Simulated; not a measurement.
Related calculations, starting from KSrYWO6 (F-43m).

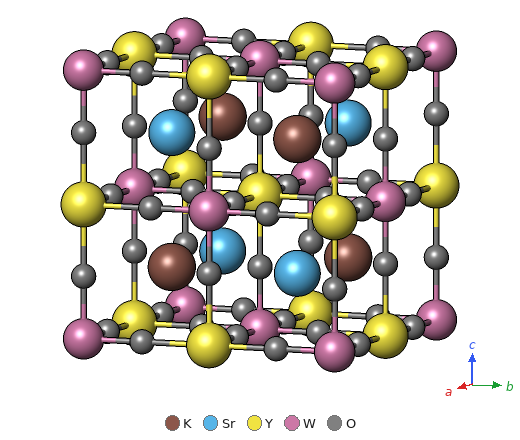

The structure (potassium brown, strontium blue, yttrium yellow, tungsten pink, oxygen grey). Some periodic images of atoms are drawn too.

```yaml
crystal:
  lattice:
    - [0.00000, 4.19349, 4.19349]
    - [4.19349, 0.00000, 4.19349]
    - [4.19349, 4.19349, 0.00000]
  atoms:
    - { symbol: K, position: [0.25000, 0.25000, 0.25000] }
    - { symbol: Sr, position: [0.75000, 0.75000, 0.75000] }
    - { symbol: Y, position: [0.50000, 0.50000, 0.50000] }
    - { symbol: W, position: [0.00000, 0.00000, 0.00000] }
    - { symbol: O, position: [0.76724, 0.23276, 0.23276] }
    - { symbol: O, position: [0.23276, 0.76724, 0.76724] }
    - { symbol: O, position: [0.76724, 0.76724, 0.23276] }
    - { symbol: O, position: [0.23276, 0.23276, 0.76724] }
    - { symbol: O, position: [0.23276, 0.76724, 0.23276] }
    - { symbol: O, position: [0.76724, 0.23276, 0.76724] }
```

The cell and positions are those that the Materials Project relaxed with its own functionals (PBE, PBE+U or r2SCAN), kept fixed. Spin-orbit coupling is left out unless a run names it.

Gaps on one mesh (4×4×4 mesh, 615 empty bands, screening to 150 eV, PAW set soft_1 files) as the start is changed. Program: an electronic-structure code.

```
                                  run  exact-exchange fraction  start gap (eV)  G0W0 gap (eV)
                                  PBE                        0           2.462          3.776
 PBE with 5 % screened exact exchange                     0.05           2.714          3.889
PBE with 40 % screened exact exchange                      0.4           4.667          4.593
PBE with 60 % screened exact exchange                      0.6           5.920          4.936
PBE with 75 % screened exact exchange                     0.75           6.920          5.168
```

Fit the last column against the exact-exchange fraction by a straight line and predict the withheld run, PBE with 10 % screened exact exchange (exact-exchange fraction = 0.1). How good is the prediction?

Least squares: the means are x = 0.36 and y = 4.472 eV; Σ(x − x̄)(y − ȳ) = 0.8189 and Σ(x − x̄)² = 0.437, so the slope is 1.874.

G0W0: 3.798 +1.8739 x eV, with an r.m.s. residual of 0.028 eV. It predicts 3.985 eV; the run gave 3.999 eV, a miss of +0.014 eV, 1 % of the range of the series. The prediction is good.

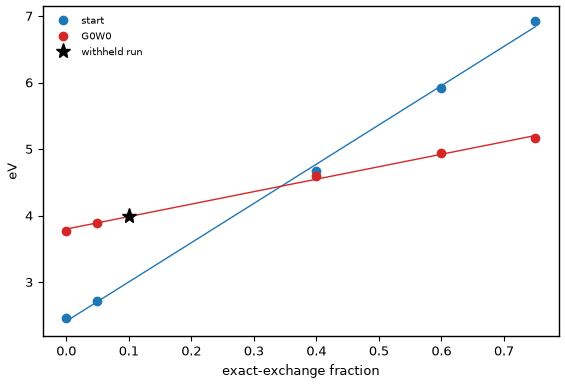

The fit and the withheld run.

The start's gap rises by 5.90 eV per unit and the G0W0 gap by 1.87 eV, 32 % of it: G0W0 removes part of the dependence on its start, not all.

Limits: not at the basis limit; no spin-orbit coupling.

Measured cost of this study's runs, whether or not they are used above (G0W0, KSrYWO6, 10 atoms, k-mesh 4×4×4, cutoff 420 eV, 615 empty bands, screening cutoff 150 eV, contour deformation), all on 1 × NVIDIA H100 80GB HBM3 (shared by up to 6 runs) with 2 threads of AMD EPYC 7R13 (Zen 3), shared host:

| level | runs | wall time |
| --- | --- | --- |
| PBE | 1 | 36 s |
| PBE-type hybrid | 5 | 80 s to 2.7 min each |

[Paths, hosts, dates, memory and timing lines, banners, echoed tables and standing remarks are left out of the program output.]

[Logs are printed without paths, hosts, clocks, repeated set-up lines and the standing remarks that a program may print on its own settings, such as how far it seeks lower states.]

[Runs of the session that timed out or met a known fault of the program may be left out.]

[Cells called generated may have been cut or substituted from an entry of the Crystallography Open Database or the Materials Project.]

[Hosts, paths, dates, database ids (printed as entryN), source tags and the programs' standing remarks are cut or masked in the printed files.]
